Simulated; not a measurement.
## Single-point calculation, with input and output: GaAs

GaAs (2 atoms in the cell), computed with DFT PBE, scalar-relativistic, plane waves, PAW, no spin polarisation.

The structure derives from an entry of the Crystallography Open Database. It belongs to a series of runs on one base structure; here: band edges of the strained film's bulk.

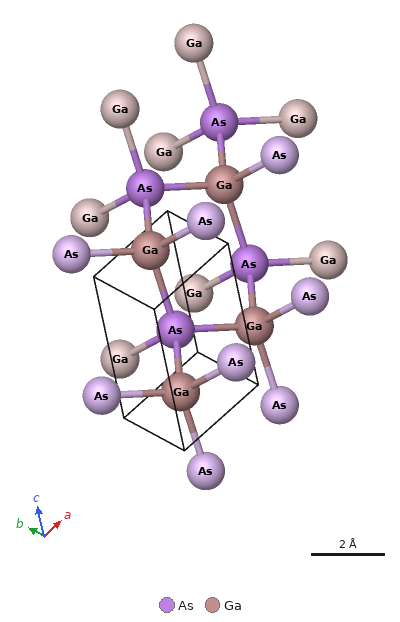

The input geometry (ball-and-stick view of the reduced cell, repeated 2 × 1 × 2, seen slightly off an axis; neighbours outside the cell are drawn fainter). An atom can appear more than once, as a periodic image. Near neighbours in the periodic cell (some may lie outside the picture): As has 4 Ga at 2.41 to 2.47 Å; Ga has 4 As at 2.41 to 2.47 Å.

### Input
```yaml
crystal:
  lattice:
    - [3.8677060754, -1.0e-10, -4.337e-05]
    - [-1.9338530378, 3.3495317159, 0.0]
    - [1.9338135814, 1.1164877918, 3.3888127801]
  atoms:
    - { symbol: As, position: [-0.0066158716, 0.4966920642, 0.5099354862] }
    - { symbol: Ga, position: [0.5066158716, 0.2533079358, 0.2400645138] }
basis:
  ecutwfc: 420
kpoints:
  mp_grid: { grid: [9, 9, 10] }
  band_path: { path: [VBM, CBM], npoints: 2 }
hamiltonian:
  xc: pbe
scf:
  occupations: { method: gaussian, width: 0.02 }
output:
  forces: true
  stress: true
  eigenvalues: true
```

Command:
```bash
dft run input.yaml --threads 1 --pin off --max-ram 2560MiB --backend cpu --events-out ev --progress --plain --runs-dir out
```

### Output
```
Warning: 4 symmetry operations that the atoms keep within the bar at which the run's group was sought (crystal.symmetry.tolerance 1.0e-5, or twice it) were not taken beside the 2 unitary ones that the detection took (of a slab, those that keep its plane). If the more symmetric cell is meant, write the vectors of crystal.lattice to more decimals, or, with the positions in fractional coordinates, give it by lengths and angles (which lays the cell in the standard orientation, to which the deck's other Cartesian keys then refer), with the lengths that are meant to be equal typed equal, the angles likewise, and each angle that the symmetry fixes typed at its exact value (of a frozen-density pass: in the run whose state it reads). The detection then takes those 4 too, where the atoms keep them as a group. The lattice (crystal.lattice as typed, or as saved on a frozen-density pass laid at its state's geometry) misses each of them by more than the tolerance, the farthest off changing a squared length by the fraction 4.6e-5. The run does not impose them: its cell is that one, or, where this deck is also told that its lattice was moved onto its group, that cell laid onto the operations that were taken. If the cell is strained on purpose, what lies past the tolerance is rightly left out.
Engine: dft, x86_64-unknown-linux-gnu
Pseudopotentials: kind: paw
Pseudopotential: As, paw, valence charge 15, recommended cutoff 420 eV (normal), As.paw
Pseudopotential: Ga, paw, valence charge 13, recommended cutoff 420 eV (normal), Ga.paw
Functional definition: PBE
  parameter kappa = 0.804
  parameter beta = 0.06672455060314922
  exchange = pbe_x(kappa = kappa, mu = beta*pi^2/3)
  correlation = pbe_c(beta = beta)
Crystal: 2 atoms, lattice volume = 43.902 Å³
Basis set: ecut = 420 eV, 863 PW (Γ), exchange–correlation on 54×54×60 points (8 copies of the dense FFT grid, shifted against one another)
Bands: 18, of which v1, the nominal top of the filled ones, is band 14 counted from 1 (13 counted from 0)
Symmetry: 2 space group operations
Space group: Cm (ITA 8), of the structure as read, at distance tolerance 3.5e-5 Å
k-points: 230 of 810 (time reversal used)
Non-local potential: As, projectors of the file, l = 0: 2, l = 1: 2, l = 2: 3, l = 3: 1
Non-local potential: Ga, projectors of the file, l = 0: 2, l = 1: 2, l = 2: 3, l = 3: 1
PAW form: soft (Blöchl's): semilocal exchange-correlation on the pseudo side does not see the compensation charge
PAW one-centre angular grid: As, 590 points (default); XC on 64 Gauss nodes
PAW one-centre angular grid: Ga, 590 points (default); XC on 64 Gauss nodes
Initial density: superposition of atomic densities (neutral atoms: chi_scale 0, normalization atom), corrected by the library's trained network
Initial wavefunctions: pseudopotential atomic-orbital guess
Functional: x = pbe(κ = 0.804, μ = 0.2195149727645171), c = pbe(β = 0.06672455060314922)
SCF iter   1: F=—  HF=-8639.748957 eV  |F-HF|=—  |Δ(HF+E_count)|=         —  Δρ=1.62e-3  dr2=1.74e-3  ethr=1.77e-3  ⟨swp⟩=6.0  Hψ=19738  notcnv=0
preconditioner: auto → none  [insulator: Δε(μ)=0.308 eV  Ē_g=15.605 eV  σ=0.020 eV  W_gap=1.00  n_scr=14 (ndim 8)  ℏωp=23.8 eV  f_vac=0.076  D(μ)=0.00/eV (n_scr^D=0)  ε∞_Penn≈3.3]
SCF iter   2: F=—  HF=-8639.748176 eV  |F-HF|=—  |Δ(HF+E_count)|=   7.81e-4  Δρ=8.77e-4  dr2=2.55e-4  ethr=6.20e-6  ⟨swp⟩=2.0  Hψ=8970  notcnv=0
SCF iter   3: F=—  HF=-8639.748086 eV  |F-HF|=—  |Δ(HF+E_count)|=   8.99e-5  Δρ=2.52e-4  dr2=2.82e-5  ethr=9.11e-7  ⟨swp⟩=2.0  Hψ=6276  notcnv=0
SCF iter   4: F=—  HF=-8639.748108 eV  |F-HF|=—  |Δ(HF+E_count)|=   2.18e-5  Δρ=1.08e-4  dr2=4.63e-6  ethr=1.01e-7  ⟨swp⟩=2.0  Hψ=5036  notcnv=0
SCF iter   5: F=—  HF=-8639.748114 eV  |F-HF|=—  |Δ(HF+E_count)|=   6.04e-6  Δρ=1.98e-5  dr2=1.87e-7  ethr=1.65e-8  ⟨swp⟩=2.0  Hψ=6210  notcnv=0
SCF iter   6: F=-8639.748114 eV  HF=-8639.748114 eV  |F-HF|=1.57e-8  |Δ(HF+E_count)|=   1.87e-7  Δρ=4.85e-6  dr2=7.89e-9  ethr=3.57e-10  ⟨swp⟩=5.1  Hψ=18835  notcnv=0
SCF 1 converged in 6 iterations: F = -8639.748114 eV  dr2 = 7.89e-9
  greatest PAW one-centre occupation: 0.999 electrons in one spin orbital (limit 2), on the As atom at site 0 (counted from 0), in its partial waves of l = 2
```

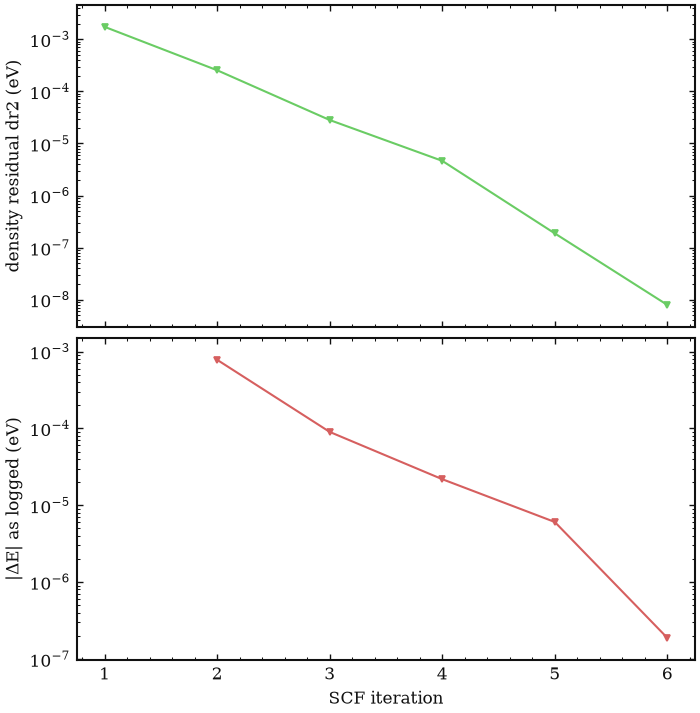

Convergence of the self-consistent field: density residual dr2 and size of the energy change against the SCF iteration. The residual falls at every step.

```
NSCF: frozen V_eff on 68 k-points
NSCF: frozen V_eff on 68 k-points
NSCF: frozen V_eff on 68 k-points
NSCF: frozen V_eff on 68 k-points
NSCF: frozen V_eff on 46 k-points
NSCF: frozen V_eff on 21 k-points
NSCF: frozen V_eff on 5 k-points
NSCF: frozen V_eff on 5 k-points
NSCF: frozen V_eff on 5 k-points
NSCF: frozen V_eff on 5 k-points
NSCF: frozen V_eff on 5 k-points
NSCF: frozen V_eff on 5 k-points
NSCF: frozen V_eff on 3 k-points
SCF converged after 6 iterations
Free energy (F): -8639.748114 eV
Harris-Foulkes:  -8639.748114 eV  (|F-HF|=1.57e-8)
Internal energy: -8639.748114 eV  (E = F + TS)
E sigma→0 (E₀):  -8639.748114 eV
Fermi energy:    8.966881 eV
--- Per-component energies (eV) ---
  E_band       = -302.312561
  E_kinetic    = 220.283313
  E_local      = -3871.693266  (includes V_loc(G=0)·N_el)
  E_nonlocal   = -245.853521
  E_hartree    = 1956.095939
  E_xc         = -148.917488
  E_vxc        = -138.091764  (∫ρ·V_xc dr)
  E_paw        = -3824.063217  (= ΣΔE_a)
  E_vpaw       = -179.146031  (= ΣTr[D̂ρ^β])
  E_aug_tail   = -0.000122  (compensation charges beyond the density's cutoff)
  E_ewald      = -2725.599751
  E_smearing   = -0.000000  (= −TS)
  E_closure    = -0.000000  (closes the sum)
  Σ components = -8639.748114   (vs F -8639.748114, Δ=0.00e0)
--- Forces (eV/Å), atoms counted from 1 ---
  atom   1  As    -0.00000375    -0.00000216     0.00131113
  atom   2  Ga     0.00000374     0.00000216    -0.00129718
  max |Σ_I F_I| component: 1.39e-5 eV/Å
--- Stress (GPa, compression-positive) ---
        8.474781      -0.001011      -0.000150
       -0.001011       8.475949      -0.000086
       -0.000150      -0.000086      -0.020394
  P = ⅓ Tr σ = 5.6434 GPa (56.434 kbar)
--- Band table (eV; the first three rows and the last of 230) ---
  k-point 0: bands = ["-26.5910", "-26.5836", "-26.5836", "-26.5672", "-26.5672", "-6.2558", "-6.2550", "-6.2550", "-6.1700", "-6.1700", "-4.3516", "8.1150", "8.8087", "8.8089", "9.1241", "12.0761", "12.6083", "12.6084"]
  k-point 1: bands = ["-26.5910", "-26.5835", "-26.5835", "-26.5672", "-26.5672", "-6.2636", "-6.2529", "-6.2529", "-6.1702", "-6.1702", "-4.2439", "6.6214", "8.6709", "8.6710", "10.3735", "12.2179", "12.8180", "12.8180"]
  k-point 2: bands = ["-26.5909", "-26.5833", "-26.5832", "-26.5673", "-26.5672", "-6.2825", "-6.2478", "-6.2477", "-6.1703", "-6.1703", "-3.9355", "4.8279", "8.3662", "8.3663", "10.8117", "13.2502", "13.2502", "13.4255"]
  k-point 229: bands = ["-26.5897", "-26.5836", "-26.5834", "-26.5670", "-26.5654", "-6.3558", "-6.2339", "-6.2286", "-6.1690", "-6.1627", "-2.3180", "1.9020", "6.6171", "6.9912", "10.1291", "12.8279", "13.5825", "16.8016"]
```

### Summary

- outcome: converged
- space group (tolerance 0.01 Å): R3m (160)
- electrons treated: 28
- free energy: −8639.7481 eV
- Fermi energy: 8.967 eV
- gap on the k-point mesh: 0.32 eV
- gap on the band path: 0.32 eV
- pressure: 5.64 GPa
- largest force (length of the vector): 0.001 eV/Å
- hardware: 1 thread of AMD EPYC (Zen 5), 32 GiB of memory available, shared host
- wall time: 7.1 s
- peak memory: 0.52 GiB

### Notes

Warnings of the run: near-symmetries of the structure were not used.
